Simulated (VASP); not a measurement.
# Counting the atoms in a cell of LaNi₂P₂

LaNi₂P₂ in the tetragonal space group I4/mmm, with a = 4.012 Å and c = 9.635 Å. This is the relaxed structure, by PBE in VASP.

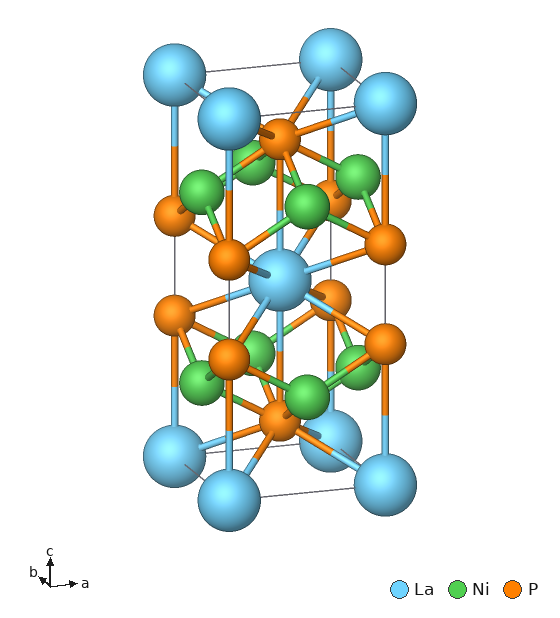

The picture shows more atoms than one cell owns: a corner is shared by eight cells, an edge by four and a face by two. That gives:

```
element        place  drawn  share of each  atoms
     La  at a corner      8            1/8      1
     La       inside      1              1      1
     Ni    on a face      8            1/2      4
      P   on an edge      8            1/4      2
      P       inside      2              1      2
```

So the cell holds 2 La, 4 Ni and 4 P, which is two formula units of LaNi₂P₂.

Its volume is 155.08 Å³ and the atoms in it weigh 636.48 u, so the density is 636.48 × 1.6605 / 155.08 = 6.82 g/cm³.

Cost of the run (VASP, cell relaxation, PBE, spin-polarised, LaNi2P2, 5 atoms, k-mesh 8×8×8, cutoff 450 eV): 4.8 min of wall time on 8 MPI ranks of Intel Xeon Platinum 8488C (Sapphire Rapids), shared host.
